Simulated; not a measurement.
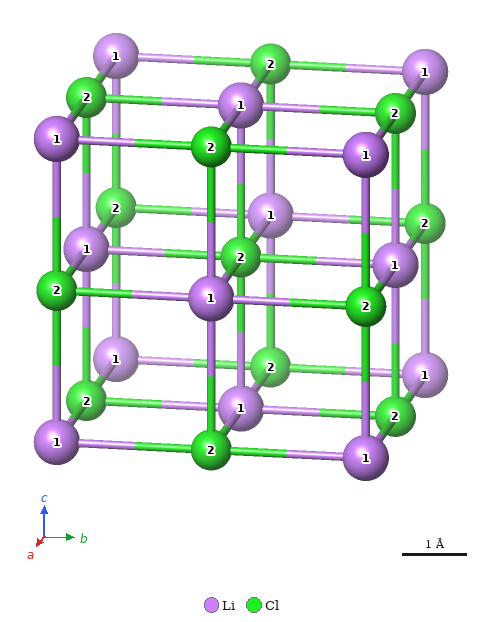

The structure (ball-and-stick view of the cell 4 times as large as that of the calculation, set on its symmetry axes, seen slightly off an axis; atoms are numbered from 1 in the order of the input). Near neighbours in the crystal (not all of them lie inside the picture): Li has 6 Cl at 2.48 Å; Cl has 6 Li at 2.48 Å.

LiCl: elastic-constant calculation

- system: LiCl (Fm-3m, 2 atoms in the cell)
- method: DFT, LDA, all-electron LAPW, no spin polarisation

The structure derives from an entry of the Crystallography Open Database. Figures and captions count atoms from 1; the log counts them from 0 in places.

### Input file
```yaml
crystal:
  lattice:
    - [0.0, 2.48206416383, 2.48206416383]
    - [2.48206416383, 0.0, 2.48206416383]
    - [2.48206416383, 2.48206416383, 0.0]
  atoms:
    - { symbol: Li, position: [0.0, 0.0, 0.0] }
    - { symbol: Cl, position: [0.5, 0.5, 0.5] }
kpoints:
  mp_grid: { grid: [8, 8, 8] }
scf:
  occupations: { method: fixed }
hamiltonian:
  xc: lda
  pseudopotentials: { kind: all_electron, lapw: { basis_error: 0.001 } }
elastic:
  mode: relaxed_ion
  stencil: two_point
  amplitude: 0.003
```

Machine: 1 thread of Intel Xeon (Granite Rapids), 64 GiB of memory available, shared host.

Command:
```bash
dft run input.yaml --threads 1 --pin off --max-ram 2560MiB --backend cpu --events-out ev --progress --plain --runs-dir out
```

### What the program printed
```
LAPW: plane waves up to 6.953 Å⁻¹, error target 1.0e-3 eV per atom; small_component_spin mean_spin; Li in spheres of 1.066 Å, 3 of its electrons in bands, Dirac shells []; Cl in spheres of 1.342 Å, 15 of its electrons in bands, Dirac shells [] (how accurate: hamiltonian.pseudopotentials.lapw.basis_error, Limitations)
Engine: dft, x86_64-unknown-linux-gnu
Pseudopotentials: kind: all_electron
Pseudopotential: Li, LAPW, valence charge 3, lapw/all_electron/scalar/gaussian/Li, Koelling and Harmon's equation, gaussian nucleus
Pseudopotential: Cl, LAPW, valence charge 15, lapw/all_electron/scalar/gaussian/Cl, Koelling and Harmon's equation, gaussian nucleus
Functional definition: SPW92
  exchange = slater_x
  correlation = pw_c
davidson cushion auto → on  (no smearing: the cushion is to keep the highest requested band from converging to the state above it; pin scf.eigensolver.cushion to override)
Crystal: 2 atoms, lattice volume = 30.582 Å³
Basis set: ecut = 184.21279264735597 eV, 169 PW (Γ), exchange–correlation at level 2
Bands: 13, of which v1, the nominal top of the filled ones, is band 9 counted from 1 (8 counted from 0)
Symmetry: 48 space group operations
Space group: Fm-3m (ITA 225), of the structure as read, at distance tolerance 3.1e-5 Å
k-points: 29 of 512
Non-local potential: Li, projectors of the file, none
Non-local potential: Cl, projectors of the file, none
Initial density: superposition of atomic densities (chi_scale 0.1, normalization cell, long waves kept (reshape's long-wave potential 0.00 eV rms))
Initial wavefunctions: plane waves of lowest kinetic energy (no species holds an atomic orbital)
Functional: x = slater, c = lda
iter 1 solved again at ethr=7.26e-4 eV; its pass at ethr=1.00e-1 eV (dr2=1.31e-1 eV) is discarded
SCF iter   1: F=—  HF=-12728.161920 eV  |F-HF|=—  |Δ(HF+E_count)|=         —  Δρ=1.75e-2  dr2=1.30e-1  ethr=7.26e-4  ⟨swp⟩=2.1  Hψ=2569  notcnv=0
preconditioner: auto → none  [insulator: Δε(μ)=6.824 eV  Ē_g=14.620 eV  n_scr=8 (ndim 8)  ℏωp=19.0 eV  f_vac=0.000  ε∞_Penn≈2.7]
iter 2 solved again at ethr=4.47e-5 eV; its pass at ethr=7.23e-4 eV (dr2=8.04e-3 eV) is discarded
SCF iter   2: F=—  HF=-12728.101707 eV  |F-HF|=—  |Δ(HF+E_count)|=   6.02e-2  Δρ=4.72e-3  dr2=8.04e-3  ethr=4.47e-5  ⟨swp⟩=2.0  Hψ=2033  notcnv=0
SCF iter   3: F=—  HF=-12728.100982 eV  |F-HF|=—  |Δ(HF+E_count)|=   7.24e-4  Δρ=2.24e-3  dr2=1.90e-3  ethr=4.47e-5  ⟨swp⟩=2.0  Hψ=1132  notcnv=0
SCF iter   4: F=—  HF=-12728.101102 eV  |F-HF|=—  |Δ(HF+E_count)|=   1.19e-4  Δρ=1.16e-4  dr2=3.95e-6  ethr=1.06e-5  ⟨swp⟩=2.7  Hψ=1161  notcnv=0
SCF iter   5: F=—  HF=-12728.101103 eV  |F-HF|=—  |Δ(HF+E_count)|=   1.59e-6  Δρ=8.80e-6  dr2=2.05e-8  ethr=2.20e-8  ⟨swp⟩=3.4  Hψ=1265  notcnv=0
SCF iter   6: F=—  HF=-12728.101103 eV  |F-HF|=—  |Δ(HF+E_count)|=   1.35e-8  Δρ=7.52e-7  dr2=1.56e-10  ethr=1.14e-10  ⟨swp⟩=3.2  Hψ=1276  notcnv=0
SCF iter   7: F=—  HF=-12728.101103 eV  |F-HF|=—  |Δ(HF+E_count)|=  3.49e-10  Δρ=2.88e-8  dr2=1.57e-13  ethr=2.35e-12 (applied; sched 1.00e-12)  ⟨swp⟩=3.0  Hψ=1236  notcnv=0
SCF iter   8: F=-12728.101103 eV  HF=-12728.101103 eV  |F-HF|=3.64e-12  |Δ(HF+E_count)|=  1.82e-12  Δρ=2.32e-9  dr2=9.06e-16  ethr=2.08e-12 (applied; sched 1.00e-12)  ⟨swp⟩=2.0  Hψ=1131  notcnv=0
SCF 1 converged in 8 iterations: F = -12728.101103 eV  dr2 = 9.06e-16
Crystal: 2 atoms, lattice volume = 30.490 Å³
Basis set: ecut = 184.5821417595579 eV, 169 PW (Γ), exchange–correlation at level 2
Symmetry: 16 space group operations
k-points: 59 of 512
Initial density: handed on by an earlier stage of this run
Initial wavefunctions: plane waves of lowest kinetic energy (no species holds an atomic orbital; no wavefunctions were taken with the density)
iter 1 solved again at ethr=3.97e-8 eV; its pass at ethr=1.00e-1 eV (dr2=7.14e-6 eV) is discarded
SCF iter   1: F=—  HF=-12728.101024 eV  |F-HF|=—  |Δ(HF+E_count)|=         —  Δρ=1.32e-4  dr2=6.67e-6  ethr=3.97e-8  ⟨swp⟩=5.8  Hψ=7293  notcnv=0
preconditioner: auto → none  [insulator: Δε(μ)=6.488 eV  Ē_g=14.368 eV  n_scr=8 (ndim 8)  ℏωp=19.0 eV  f_vac=0.000  ε∞_Penn≈2.8]
SCF iter   2: F=—  HF=-12728.101022 eV  |F-HF|=—  |Δ(HF+E_count)|=   2.23e-6  Δρ=5.61e-5  dr2=1.17e-6  ethr=3.71e-8  ⟨swp⟩=2.0  Hψ=2301  notcnv=0
iter 3 solved again at ethr=1.37e-10 eV; its pass at ethr=6.51e-9 eV (dr2=2.47e-8 eV) is discarded
SCF iter   3: F=—  HF=-12728.101021 eV  |F-HF|=—  |Δ(HF+E_count)|=   2.11e-7  Δρ=8.90e-6  dr2=2.46e-8  ethr=1.37e-10  ⟨swp⟩=2.7  Hψ=4138  notcnv=0
SCF iter   4: F=—  HF=-12728.101021 eV  |F-HF|=—  |Δ(HF+E_count)|=   9.05e-9  Δρ=2.67e-6  dr2=1.18e-9  ethr=1.37e-10  ⟨swp⟩=3.0  Hψ=2425  notcnv=0
SCF iter   5: F=—  HF=-12728.101021 eV  |F-HF|=—  |Δ(HF+E_count)|=  7.17e-10  Δρ=1.76e-7  dr2=4.69e-12  ethr=6.55e-12  ⟨swp⟩=3.0  Hψ=2522  notcnv=0
SCF iter   6: F=-12728.101021 eV  HF=-12728.101021 eV  |F-HF|=1.82e-12  |Δ(HF+E_count)|=  7.28e-12  Δρ=1.13e-8  dr2=1.88e-14  ethr=2.08e-12 (applied; sched 1.00e-12)  ⟨swp⟩=2.0  Hψ=2301  notcnv=0
SCF 2 converged in 6 iterations: F = -12728.101021 eV  dr2 = 1.88e-14
Crystal: 2 atoms, lattice volume = 30.674 Å³
Basis set: ecut = 183.84528567658958 eV, 169 PW (Γ), exchange–correlation at level 2
iter 1 solved again at ethr=6.25e-8 eV; its pass at ethr=1.00e-1 eV (dr2=1.13e-5 eV) is discarded
SCF iter   1: F=—  HF=-12728.101056 eV  |F-HF|=—  |Δ(HF+E_count)|=         —  Δρ=1.30e-4  dr2=6.60e-6  ethr=6.25e-8  ⟨swp⟩=5.6  Hψ=7150  notcnv=0
preconditioner: auto → none  [insulator: Δε(μ)=6.480 eV  Ē_g=14.338 eV  n_scr=8 (ndim 8)  ℏωp=19.0 eV  f_vac=0.000  ε∞_Penn≈2.7]
SCF iter   2: F=—  HF=-12728.101054 eV  |F-HF|=—  |Δ(HF+E_count)|=   2.20e-6  Δρ=5.53e-5  dr2=1.16e-6  ethr=3.67e-8  ⟨swp⟩=2.1  Hψ=2304  notcnv=0
iter 3 solved again at ethr=1.44e-10 eV; its pass at ethr=6.42e-9 eV (dr2=2.59e-8 eV) is discarded
SCF iter   3: F=—  HF=-12728.101054 eV  |F-HF|=—  |Δ(HF+E_count)|=   1.95e-7  Δρ=9.03e-6  dr2=2.58e-8  ethr=1.44e-10  ⟨swp⟩=2.8  Hψ=4138  notcnv=0
SCF iter   4: F=—  HF=-12728.101054 eV  |F-HF|=—  |Δ(HF+E_count)|=   1.01e-8  Δρ=2.65e-6  dr2=1.17e-9  ethr=1.43e-10  ⟨swp⟩=2.9  Hψ=2415  notcnv=0
SCF iter   5: F=—  HF=-12728.101054 eV  |F-HF|=—  |Δ(HF+E_count)|=  6.98e-10  Δρ=1.72e-7  dr2=4.50e-12  ethr=6.50e-12  ⟨swp⟩=3.0  Hψ=2526  notcnv=0
SCF iter   6: F=-12728.101054 eV  HF=-12728.101054 eV  |F-HF|=5.46e-12  |Δ(HF+E_count)|=  3.64e-12  Δρ=1.48e-8  dr2=3.39e-14  ethr=2.08e-12 (applied; sched 1.00e-12)  ⟨swp⟩=2.0  Hψ=2301  notcnv=0
SCF 3 converged in 6 iterations: F = -12728.101054 eV  dr2 = 3.39e-14
Basis set: ecut = 184.21306896706298 eV, 169 PW (Γ), exchange–correlation at level 2
Symmetry: 8 space group operations
k-points: 95 of 512
iter 1 solved again at ethr=1.85e-8 eV; its pass at ethr=1.00e-1 eV (dr2=3.33e-6 eV) is discarded
SCF iter   1: F=—  HF=-12728.101079 eV  |F-HF|=—  |Δ(HF+E_count)|=         —  Δρ=3.10e-5  dr2=3.08e-7  ethr=1.85e-8  ⟨swp⟩=6.2  Hψ=12069  notcnv=0
preconditioner: auto → none  [insulator: Δε(μ)=6.472 eV  Ē_g=14.353 eV  n_scr=8 (ndim 8)  ℏωp=19.0 eV  f_vac=0.000  ε∞_Penn≈2.8]
SCF iter   2: F=—  HF=-12728.101079 eV  |F-HF|=—  |Δ(HF+E_count)|=   8.82e-8  Δρ=1.62e-5  dr2=6.90e-8  ethr=1.71e-9  ⟨swp⟩=2.1  Hψ=3712  notcnv=0
iter 3 solved again at ethr=1.42e-12 eV; its pass at ethr=3.83e-10 eV (dr2=2.56e-10 eV) is discarded
SCF iter   3: F=—  HF=-12728.101079 eV  |F-HF|=—  |Δ(HF+E_count)|=   4.59e-8  Δρ=1.34e-6  dr2=2.54e-10  ethr=2.35e-12 (applied; sched 1.42e-12)  ⟨swp⟩=3.4  Hψ=7364  notcnv=0
SCF iter   4: F=—  HF=-12728.101079 eV  |F-HF|=—  |Δ(HF+E_count)|=  3.33e-10  Δρ=3.67e-8  dr2=3.92e-13  ethr=2.29e-12 (applied; sched 1.41e-12)  ⟨swp⟩=3.0  Hψ=4063  notcnv=0
SCF iter   5: F=—  HF=-12728.101079 eV  |F-HF|=—  |Δ(HF+E_count)|=  5.46e-12  Δρ=1.58e-8  dr2=7.85e-14  ethr=2.08e-12 (applied; sched 1.00e-12)  ⟨swp⟩=2.0  Hψ=3705  notcnv=0
SCF iter   6: F=-12728.101079 eV  HF=-12728.101079 eV  |F-HF|=3.64e-12  |Δ(HF+E_count)|=  2.18e-11  Δρ=4.32e-9  dr2=2.31e-15  ethr=2.08e-12 (applied; sched 1.00e-12)  ⟨swp⟩=2.0  Hψ=3705  notcnv=0
SCF 4 converged in 6 iterations: F = -12728.101079 eV  dr2 = 2.31e-15
iter 1 solved again at ethr=1.66e-8 eV; its pass at ethr=1.00e-1 eV (dr2=2.99e-6 eV) is discarded
SCF iter   1: F=—  HF=-12728.101079 eV  |F-HF|=—  |Δ(HF+E_count)|=         —  Δρ=3.10e-5  dr2=3.08e-7  ethr=1.66e-8  ⟨swp⟩=6.3  Hψ=12134  notcnv=0
SCF iter   2: F=—  HF=-12728.101079 eV  |F-HF|=—  |Δ(HF+E_count)|=   8.51e-8  Δρ=1.62e-5  dr2=6.89e-8  ethr=1.71e-9  ⟨swp⟩=2.1  Hψ=3712  notcnv=0  defer=1
iter 3 solved again at ethr=1.43e-12 eV; its pass at ethr=3.83e-10 eV (dr2=2.58e-10 eV) is discarded
SCF iter   3: F=—  HF=-12728.101079 eV  |F-HF|=—  |Δ(HF+E_count)|=   4.58e-8  Δρ=1.35e-6  dr2=2.56e-10  ethr=2.24e-12 (applied; sched 1.43e-12)  ⟨swp⟩=3.3  Hψ=7313  notcnv=0  defer=1
SCF iter   4: F=—  HF=-12728.101079 eV  |F-HF|=—  |Δ(HF+E_count)|=  3.11e-10  Δρ=2.60e-8  dr2=1.22e-13  ethr=2.29e-12 (applied; sched 1.42e-12)  ⟨swp⟩=3.0  Hψ=4064  notcnv=0
SCF iter   5: F=—  HF=-12728.101079 eV  |F-HF|=—  |Δ(HF+E_count)|=  1.82e-12  Δρ=1.19e-8  dr2=4.47e-14  ethr=2.08e-12 (applied; sched 1.00e-12)  ⟨swp⟩=2.0  Hψ=3705  notcnv=0
SCF iter   6: F=-12728.101079 eV  HF=-12728.101079 eV  |F-HF|=7.28e-12  |Δ(HF+E_count)|=  1.82e-12  Δρ=3.07e-9  dr2=1.03e-15  ethr=2.08e-12 (applied; sched 1.00e-12)  ⟨swp⟩=2.0  Hψ=3705  notcnv=0
SCF 5 converged in 6 iterations: F = -12728.101079 eV  dr2 = 1.03e-15
SCF converged after 8 iterations
Free energy (F): -12728.101103 eV
Harris-Foulkes:  -12728.101103 eV  (|F-HF|=3.64e-12)
Internal energy: -12728.101103 eV  (E = F + TS)
E sigma→0 (E₀):  -12728.101103 eV
Fermi energy:    2.789971 eV
--- Per-component energies (eV) ---
  E_band       = -1651.573456
  E_kinetic    = 12780.198730
  E_xc         = -780.111659
  E_electrostatic = -24728.188175  (all electrons and nuclei)
  E_smearing   = -0.000000  (= −TS)
  E_closure    = 0.000000  (closes the sum)
  E_atoms      = -12720.018180  (free atoms, spherical and without spin; not in F)
  Σ components = -12728.101103   (vs F -12728.101103, Δ=0.00e0)
  Basis errors (estimates in eV, not in F): energy 3.7e-4 per atom: plane waves 3.6e-4 (2.0e-4 summed), levels above the bands 0.0e0, relativity 1.1e-9, radial functions 1.1e-5, core shells 1.9e-15; eigenvalues (radial functions only) 1.2e-5; not estimated: angular momenta, meshes, grids; target (lapw.basis_error) 1.0e-3; muffin-tin radii Li 1.066 Å, Cl 1.342 Å
--- Forces (eV/Å), atoms counted from 1 ---
  atom   1  Li    -0.00000000    -0.00000000     0.00000000
  atom   2  Cl     0.00000000    -0.00000000    -0.00000000
  max |Σ_I F_I| component: 1.61e-30 eV/Å
--- Stress (GPa, compression-positive) ---
        0.027015      -0.000000       0.000000
       -0.000000       0.027015      -0.000000
        0.000000      -0.000000       0.027015
  P = ⅓ Tr σ = 0.0270 GPa (0.270 kbar)
--- Band table (eV; the first three rows and the last of 29) ---
  k-point 0: bands = ["-240.0499", "-179.9266", "-179.9266", "-179.9266", "-39.5456", "-10.9321", "2.7900", "2.7900", "2.7900", "9.3871", "14.4237", "14.4237", "14.4237"]
  k-point 1: bands = ["-240.0499", "-179.9266", "-179.9266", "-179.9266", "-39.5448", "-10.8381", "2.1683", "2.7402", "2.7402", "9.8478", "13.7078", "14.3811", "14.3811"]
  k-point 2: bands = ["-240.0499", "-179.9266", "-179.9266", "-179.9266", "-39.5429", "-10.5955", "0.9307", "2.6279", "2.6279", "10.0202", "13.2189", "13.2189", "13.9055"]
  k-point 28: bands = ["-240.0499", "-179.9266", "-179.9266", "-179.9266", "-39.5385", "-9.8846", "0.2145", "0.2145", "1.5243", "12.4207", "12.7958", "13.2073", "13.2073"]
--- Elastic constants: 2 strain directions × 2 members + reference (group order 48) ---
  dense FFT box of the reference and of every strained cell: 16×16×16
  strains applied: 11, 23; error gains: componentwise 1.00 (the most a stress slope's error grows in a printed constant), spectral 1.73 (1 for all six strains in a standard setting)
  C = ∂σ_k/∂η_j (tension-positive GPa; Voigt order 11 22 33 23 13 12):
        76.626     23.159     23.159     -0.000     -0.000     -0.000
        23.159     76.626     23.159     -0.000     -0.000      0.000
        23.159     23.159     76.626     -0.000     -0.000     -0.000
         0.000     -0.000     -0.000     28.303      0.000     -0.000
        -0.000      0.000      0.000     -0.000     28.303      0.000
         0.000     -0.000     -0.000     -0.000     -0.000     28.303
  reference stress σ⁰ (GPa):     -0.027     -0.027     -0.027      0.000      0.000      0.000
  no Pulay correction (none for the plane-wave cutoff is built on LAPW): the batch's stresses and constants are at fixed plane waves
  C* (energy form; C + prestress term) asymmetry max|C*_kj − C*_jk| = 3.553e-15 GPa — a small one proves nothing (zero by symmetry where the batch's group is 432, −43m or m−3m); a large one is finite-difference/SCF noise where every solve meets its electron count
  moduli (Voigt/Reuss/Hill, GPa): K = 40.98/40.98/40.98   G = 27.67/27.65/27.66   E = 67.75   ν = 0.224
  mechanically stable: yes (min eigenvalue of sym C = 28.30 GPa)
  where every solve meets its electron count the energy-path curvature estimates C_jj along a normal strain and C_jj − ¼(σ⁰_aa + σ⁰_bb) along a shear (ab), closely only under elastic.basis: deformed
  strain η (Voigt 11):  stress-route row diagonal C_11 = 76.63 GPa, energy-path curvature d²(F+E_count)/dδ²/Ω₀ = 76.62 GPa
         δ    σ_11 (GPa)             F (eV)   n_scf  n_hpsi   n_pw
    -3.000e-3      -0.2611      -12728.1010214       6   21548    190   relax 0 steps, max|allowed force component| 1.05e-31 eV/Å
     3.000e-3       0.1987      -12728.1010539       6   21408    190   relax 0 steps, max|allowed force component| 1.29e-31 eV/Å
  strain η (Voigt 23):  stress-route row diagonal C_44 = 28.30 GPa, energy-path curvature d²(F+E_count)/dδ²/Ω₀ = 28.32 GPa
         δ    σ_23 (GPa)             F (eV)   n_scf  n_hpsi   n_pw
    -3.000e-3      -0.0849      -12728.1010791       6   35548    190   relax 0 steps, max|allowed force component| 1.58e-30 eV/Å
     3.000e-3       0.0849      -12728.1010791       6   35563    190   relax 0 steps, max|allowed force component| 7.64e-31 eV/Å
```

### File elastic.tsv
```
# convention: tension-positive GPa; Voigt order 11 22 33 23 13 12; engineering shear strains; stresses and constants hold the Pulay correction, whose part of sigma0, of c and of each member's stress the lines and columns named pulay_correction_..._gpa give (of
# sigma0_gpa = -2.7014722780e-2 -2.7014722780e-2 -2.7014722780e-2 1.8528889464e-16 0.0000000000e0 9.2644447322e-17
# pulay_correction_withheld = augmented_plane_waves
# c_energy_asymmetry_gpa = 3.5527136788e-15
# group_order = 48
# error_gain_componentwise = 1.0000000000e0	error_gain_spectral = 1.7320508076e0
# k_voigt_gpa = 4.0981337030e1	k_reuss_gpa = 4.0981337030e1	k_hill_gpa = 4.0981337030e1
# g_voigt_gpa = 2.7674889350e1	g_reuss_gpa = 2.7653288254e1	g_hill_gpa = 2.7664088802e1
# youngs_gpa = 6.7748030343e1	poisson = 2.2447608573e-1
# min_eigenvalue_gpa = 2.8302598596e1	stable = true
# k	c_k1_gpa	c_k2_gpa	c_k3_gpa	c_k4_gpa	c_k5_gpa	c_k6_gpa	c_energy_k1_gpa	c_energy_k2_gpa	c_energy_k3_gpa	c_energy_k4_gpa	c_energy_k5_gpa	c_energy_k6_gpa	pulay_correction_c_k1_gpa	pulay_correction_c_k2_gpa	pulay_correction_c_k3_gpa	pulay_correction_c_k4_gpa	pu
```

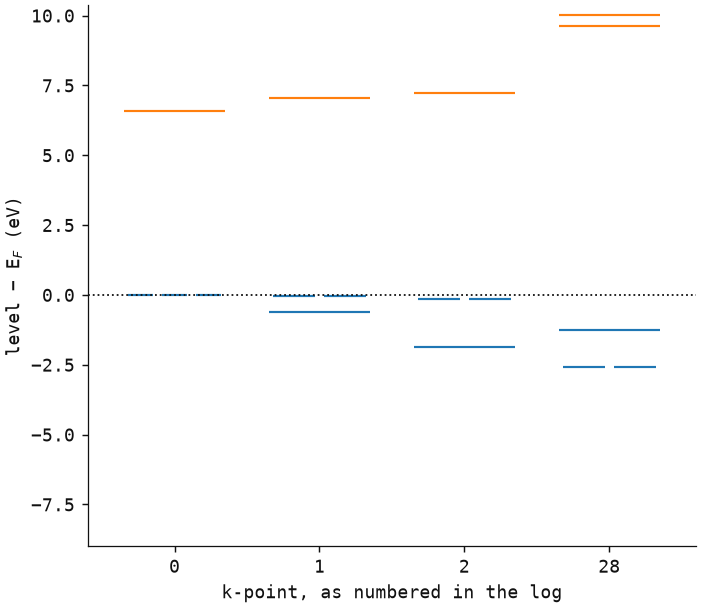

Kohn–Sham levels near the Fermi level (dotted) at the few k-points that the log prints; levels within 0.02 eV of each other stand side by side. Among these points the highest filled and lowest empty levels are 6.60 eV apart; the gap on the full mesh, 6.49 eV, has an edge at a point that isn't printed.

### Key numbers

```json
{"quantity": "outcome", "value": "converged"}
{"quantity": "space group (tolerance 0.01 Å)", "value": "Fm-3m (225)"}
{"quantity": "electrons in bands (core shells apart)", "value": "18"}
{"quantity": "free energy", "value": "−12728.1011 eV"}
{"quantity": "Fermi energy", "value": "2.790 eV"}
{"quantity": "gap on the k-point mesh", "value": "6.49 eV"}
{"quantity": "pressure", "value": "0.03 GPa"}
{"quantity": "largest force (length of the vector)", "value": "under 0.001 eV/Å"}
{"quantity": "wall time", "value": "11 s"}
{"quantity": "peak memory", "value": "0.3 GiB"}
```

### Notes

Settings chosen away from the usual ones: hamiltonian.xc = "lda".
